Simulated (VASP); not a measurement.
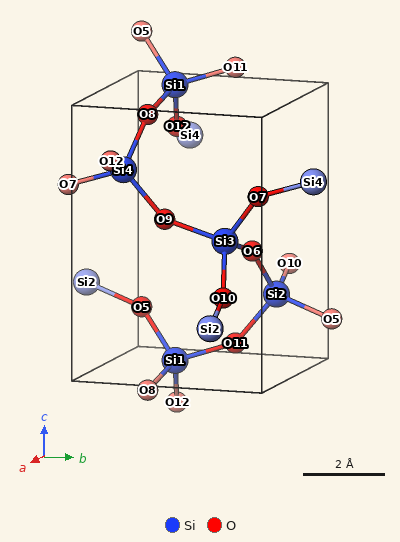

The input geometry (ball-and-stick view of the cell of the calculation, seen slightly off an axis; neighbours outside the cell are drawn fainter; atoms are numbered from 1 in the order of the input). An atom can appear more than once, as a periodic image. Near neighbours in the periodic cell (some may lie outside the picture): Si has 4 O at 1.62 Å; O has 2 Si at 1.62 Å.

Single-point calculation of SiO$_{2}$ (part 1 of 2)

- system: SiO$_{2}$ (P4₁2₁2, 12 atoms in the cell)
- method: Kohn-Sham DFT of a periodic cell, PBEsol, VASP PAW PBE potentials, hard, no spin polarisation (VASP 6.6.1)

The structure derives from an entry of the Crystallography Open Database.

### INCAR
```
ALGO = Normal
EDIFF = 1E-6
ENCUT = 900
GGA = PS
ISIF = 2
ISMEAR = 0
LASPH = T
LCHARG = F
LREAL = F
LWAVE = F
NBANDS = 44
NELM = 60
PREC = Accurate
SIGMA = 0.02
```

### KPOINTS
```
k-points
0
Gamma
  4 4 4
```

### POSCAR
```
SiO2
1.0
    5.0303800000      0.0000000000      0.0000000000
    0.0000000000      5.0303800000      0.0000000000
    0.0000000000      0.0000000000      7.0077700000
Si O
4 8
Direct
    0.2984800000      0.2984800000      0.0000000000
    0.2015200000      0.7984800000      0.2500000000
    0.7015200000      0.7015200000      0.5000000000
    0.7984800000      0.2015200000      0.7500000000
    0.2396000000      0.1022500000      0.1783800000
    0.3977500000      0.7396000000      0.4283800000
    0.7604000000      0.8977500000      0.6783800000
    0.6022500000      0.2604000000      0.9283800000
    0.7396000000      0.3977500000      0.5716200000
    0.8977500000      0.7604000000      0.3216200000
    0.2604000000      0.6022500000      0.0716200000
    0.1022500000      0.2396000000      0.8216200000
```

Launch command:
```bash
cat potpaw_PBE.64/Si/POTCAR potpaw_PBE.64/O_h/POTCAR > POTCAR
mpirun -np 1 vasp_std > vasp.out
```

### OSZICAR
```
N       E                     dE             d eps       ncg     rms          rms(c)
DAV:   1     0.659280402369E+03    0.65928E+03   -0.42683E+04  1584   0.204E+03
DAV:   2    -0.475329568016E+00   -0.65976E+03   -0.62701E+03  2220   0.362E+02
DAV:   3    -0.106776486131E+03   -0.10630E+03   -0.10510E+03  1928   0.152E+02
DAV:   4    -0.110379422068E+03   -0.36029E+01   -0.35819E+01  2016   0.289E+01
DAV:   5    -0.110509349547E+03   -0.12993E+00   -0.12982E+00  2084   0.524E+00    0.288E+01
DAV:   6    -0.989844829268E+02    0.11525E+02   -0.42806E+01  1904   0.296E+01    0.138E+01
DAV:   7    -0.988938589044E+02    0.90624E-01   -0.15395E+00  2112   0.526E+00    0.511E+00
DAV:   8    -0.988505015848E+02    0.43357E-01   -0.74005E-02  1984   0.214E+00    0.191E+00
DAV:   9    -0.988601955069E+02   -0.96939E-02   -0.32926E-02  1736   0.129E+00    0.374E-01
DAV:  10    -0.988649317524E+02   -0.47362E-02   -0.10622E-02  1876   0.493E-01    0.170E-01
DAV:  11    -0.988647667290E+02    0.16502E-03   -0.28590E-03  2000   0.293E-01    0.269E-02
DAV:  12    -0.988648022475E+02   -0.35519E-04   -0.11973E-04  1832   0.693E-02    0.207E-02
DAV:  13    -0.988648223113E+02   -0.20064E-04   -0.26826E-05  1852   0.260E-02    0.449E-03
DAV:  14    -0.988648231449E+02   -0.83356E-06   -0.23450E-06  1544   0.811E-03
   1 F= -.98864823E+02 E0= -.98864823E+02  d E =-.262934E-13
```

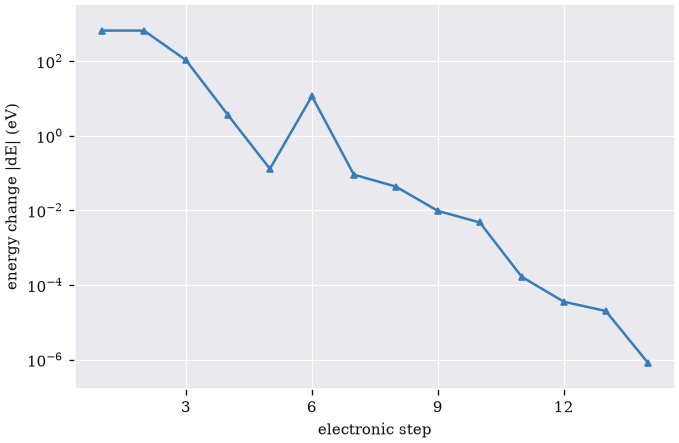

Convergence of the self-consistent field: energy change |dE| against the electronic step. It takes 14 electronic steps. The density is held fixed in the first few steps, and dE rises again when its update begins.

### Parts of OUTCAR
```
EDIFF = 1E-6
   ENCUT = 900
   GGA = PS
   ISIF = 2
   ISMEAR = 0
   LASPH = T
   LREAL = F
   NELM = 60
   PREC = Accurate

 ion  position               nearest neighbor table
   1  0.298  0.298  0.000-   8 1.62  11 1.62   5 1.62  12 1.62   2 3.10   4 3.10   2 3.10   4 3.10

   2  0.202  0.798  0.250-   5 1.62  10 1.62   6 1.62  11 1.62   1 3.10   3 3.10   1 3.10   3 3.10

   3  0.702  0.702  0.500-   6 1.62   9 1.62   7 1.62  10 1.62   2 3.10   4 3.10   4 3.10   2 3.10

   4  0.798  0.202  0.750-   7 1.62  12 1.62   9 1.62   8 1.62   1 3.10   3 3.10   3 3.10   1 3.10

   5  0.240  0.102  0.178-   2 1.62   1 1.62
   6  0.398  0.740  0.428-   3 1.62   2 1.62
   7  0.760  0.898  0.678-   4 1.62   3 1.62
   8  0.602  0.260  0.928-   1 1.62   4 1.62
   9  0.740  0.398  0.572-   3 1.62   4 1.62
  10  0.898  0.760  0.322-   2 1.62   3 1.62
  11  0.260  0.602  0.072-   1 1.62   2 1.62
  12  0.102  0.240  0.822-   4 1.62   1 1.62

  LATTYP: Found a simple tetragonal cell.
 ALAT       =     5.0303800000
 C/A-ratio  =     1.3930895877

  Lattice vectors:

 A1 = (   5.0303800000,   0.0000000000,   0.0000000000)
 A2 = (   0.0000000000,   5.0303800000,   0.0000000000)
 A3 = (   0.0000000000,   0.0000000000,   7.0077700000)

Analysis of symmetry for initial positions (statically):
=====================================================================
 Subroutine PRICEL returns:
 Original cell was already a primitive cell.

 Routine SETGRP: Setting up the symmetry group for a
 simple tetragonal supercell.

 Subroutine GETGRP returns: Found  8 space group operations
 (whereof  2 operations were pure point group operations)
 out of a pool of 16 trial point group operations.

The static configuration has the point symmetry C_2 .
 The point group associated with its full space group is D_4 .

Analysis of symmetry for dynamics (positions and initial velocities):
=====================================================================
 Subroutine PRICEL returns:
 Original cell was already a primitive cell.

 Routine SETGRP: Setting up the symmetry group for a
 simple tetragonal supercell.

 Subroutine GETGRP returns: Found  8 space group operations
 (whereof  2 operations were pure point group operations)
 out of a pool of 16 trial point group operations.

The dynamic configuration has the point symmetry C_2 .
 The point group associated with its full space group is D_4 .

 Subroutine INISYM returns: Found  8 space group operations
 (whereof  2 operations are pure point group operations),
 and found     1 'primitive' translations

----------------------------------------------------------------------------------------

                                     Primitive cell

  volume of cell :     177.3297

  direct lattice vectors                    reciprocal lattice vectors
     5.030380000  0.000000000  0.000000000     0.198792139  0.000000000  0.000000000
     0.000000000  5.030380000  0.000000000     0.000000000  0.198792139  0.000000000
     0.000000000  0.000000000  7.007770000     0.000000000  0.000000000  0.142698747

  length of vectors
     5.030380000  5.030380000  7.007770000     0.198792139  0.198792139  0.142698747

  position of ions in fractional coordinates (direct lattice)
     0.298480000  0.298480000  0.000000000
     0.201520000  0.798480000  0.250000000
     0.701520000  0.701520000  0.500000000
     0.798480000  0.201520000  0.750000000
     0.239600000  0.102250000  0.178380000
     0.397750000  0.739600000  0.428380000
     0.760400000  0.897750000  0.678380000
     0.602250000  0.260400000  0.928380000
     0.739600000  0.397750000  0.571620000
     0.897750000  0.760400000  0.321620000
     0.260400000  0.602250000  0.071620000
     0.102250000  0.239600000  0.821620000

  ion indices of the primitive-cell ions
   primitive index   ion index
                 1           1
                 2           2
                 3           3
                 4           4
                 5           5
                 6           6
                 7           7
                 8           8
                 9           9
                10          10
                11          11
                12          12

----------------------------------------------------------------------------------------

 KPOINTS: k-points

Automatic generation of k-mesh.
 Grid dimensions read from file:
 generate k-points for:    4    4    4

 Generating k-lattice:

  Cartesian coordinates                     Fractional coordinates (reciprocal lattice)
     0.049698035  0.000000000  0.000000000     0.250000000  0.000000000  0.000000000
     0.000000000  0.049698035  0.000000000     0.000000000  0.250000000  0.000000000
     0.000000000  0.000000000  0.035674687     0.000000000  0.000000000  0.250000000

  Length of vectors
     0.049698035  0.049698035  0.035674687

  Shift w.r.t. Gamma in fractional coordinates (k-lattice)
     0.000000000  0.000000000  0.000000000

 Subroutine IBZKPT returns following result:
 ===========================================

 Found     18 irreducible k-points:

 Following reciprocal coordinates:
            Coordinates               Weight
  0.000000  0.000000  0.000000      1.000000
  0.250000  0.000000  0.000000      4.000000
  0.500000  0.000000  0.000000      2.000000
  0.250000  0.250000  0.000000      4.000000
  0.500000  0.250000  0.000000      4.000000
  0.500000  0.500000  0.000000      1.000000
  0.000000  0.000000  0.250000      2.000000
  0.250000  0.000000  0.250000      8.000000
  0.500000  0.000000  0.250000      4.000000
  0.250000  0.250000  0.250000      8.000000
  0.500000  0.250000  0.250000      8.000000
  0.500000  0.500000  0.250000      2.000000
  0.000000  0.000000  0.500000      1.000000
  0.250000  0.000000  0.500000      4.000000
  0.500000  0.000000  0.500000      2.000000
  0.250000  0.250000  0.500000      4.000000
  0.500000  0.250000  0.500000      4.000000
  0.500000  0.500000  0.500000      1.000000
   k-points           NKPTS =     18   k-points in BZ     NKDIM =     18   number of bands    NBANDS=     44
   number of dos      NEDOS =    301   number of ions     NIONS =     12
   total plane-waves  NPLWV = 175000
   dimension x,y,z NGX =    50 NGY =   50 NGZ =   70
   dimension x,y,z NGXF=   100 NGYF=  100 NGZF=  140
   ions per type =               4   8
   NGX,Y,Z   is equivalent  to a cutoff of  16.52, 16.52, 16.61 a.u.
   NGXF,Y,Z  is equivalent  to a cutoff of  33.05, 33.05, 33.21 a.u.
 SYSTEM =  unknown system
   PREC   = accura    normal or accurate (medium, high low for compatibility)
   ISTART =      0    job   : 0-new  1-cont  2-samecut
   ICHARG =      2    charge: 1-file 2-atom 10-const
   ISPIN  =      1    spin polarized calculation?
   LNONCOLLINEAR =      F non collinear calculations
   LSORBIT =      F    spin-orbit coupling
   LASPH  =      T    aspherical Exc in radial PAW
   ENCUT  =  900.0 eV  66.15 Ry    8.13 a.u.  12.30 12.30 17.14*2*pi/ulx,y,z
   NELM   =     60;   NELMIN=  2; NELMDL= -5     # of ELM steps
   EDIFF  = 0.1E-05   stopping-criterion for ELM
   LREAL  =      F    real-space projection
   EDIFFG = 0.1E-04   stopping-criterion for IOM
   NSW    =      0    number of steps for IOM
   IBRION =     -1    ionic relax: 0-MD 1-quasi-New 2-CG
   NFREE  =      0    steps in history (QN), initial steepest desc. (CG)
   ISIF   =      2    stress and relaxation
   ISYM   =      2    0-nonsym 1-usesym 2-fastsym
   POTIM  = 0.5000    time-step for ionic-motion
   TEBEG  =    0.0;   TEEND  =   0.0 temperature during run
   PSTRESS=    0.0 pullay stress
   NELECT =      64.0000    total number of electrons
   NUPDOWN=      -1.0000    fix difference up-down
   EMIN   =  10.00;   EMAX   =-10.00  energy-range for DOS
   EFERMI =   0.00;   METHOD = LEGACY
   ISMEAR =     0;   SIGMA  =   0.02  broadening in eV -4-tet -1-fermi 0-gaus
   EFERMI_NEDOS =   21; number of points for ismear=-14 and -15
   IALGO  =     38    algorithm
   IMIX   =      4    mixing-type and parameters
     AMIX     =   0.40;   BMIX     =  1.00
     AMIX_MAG =   1.60;   BMIX_MAG =  1.00
  volume/ion in A,a.u.               =      14.78        99.72
  Fermi-wavevector in a.u.,A,eV,Ry     =   1.165577  2.202621 18.484467  1.358570
  Thomas-Fermi vector in A             =   2.302101
   LORBIT       =      0    0 simple, 1 ext, 2 COOP (PROOUT), +10 PAW based schemes
   GGA     = PS    functional components
   LHFCALC =     F    Hartree Fock is set to
   AEXX    =    0.0000 exact exchange contribution
   IVDW    =     0    specifies the selected vdW correction
   LEPSILON=     F    determine dielectric tensor
   LRPA    =     F    only Hartree local field effects (RPA)
 non-spin polarized calculation
 Gauss-broadening in eV      SIGMA  =   0.02
  energy-cutoff  :      900.00
  volume of cell :      177.33
 maximum number of plane-waves:     10907
 NGX is ok and might be reduce to    50
   NGX = 25   NGY = 25   NGZ = 35

 number of electron      64.0000024 magnetization

 Free energy of the ion-electron system (eV)
  ---------------------------------------------------
  ext. energy  EPLUGINS =         0.00000000
  ---------------------------------------------------
  free energy    TOTEN  =       -98.86482314 eV

  energy without entropy =      -98.86482314  energy(sigma->0) =      -98.86482314

 E-fermi :   0.2852     XC(G=0):  -8.4171     alpha+bet : -9.1072

 val. band max:        0.1900520532   @ k =   0.0000   0.0000   0.0000
 cond. band min:       5.7635994199   @ k =   0.0000   0.0000   0.0000
 fundamental gap:      5.5735473667
 Fermi energy:         0.2851860342
```

Timing: the PBEsol single point behind this (12 atoms in its input) took 3.5 min of wall time on one MPI rank of Intel Xeon Platinum 8488C (Sapphire Rapids). The host was shared, so the time is rough.
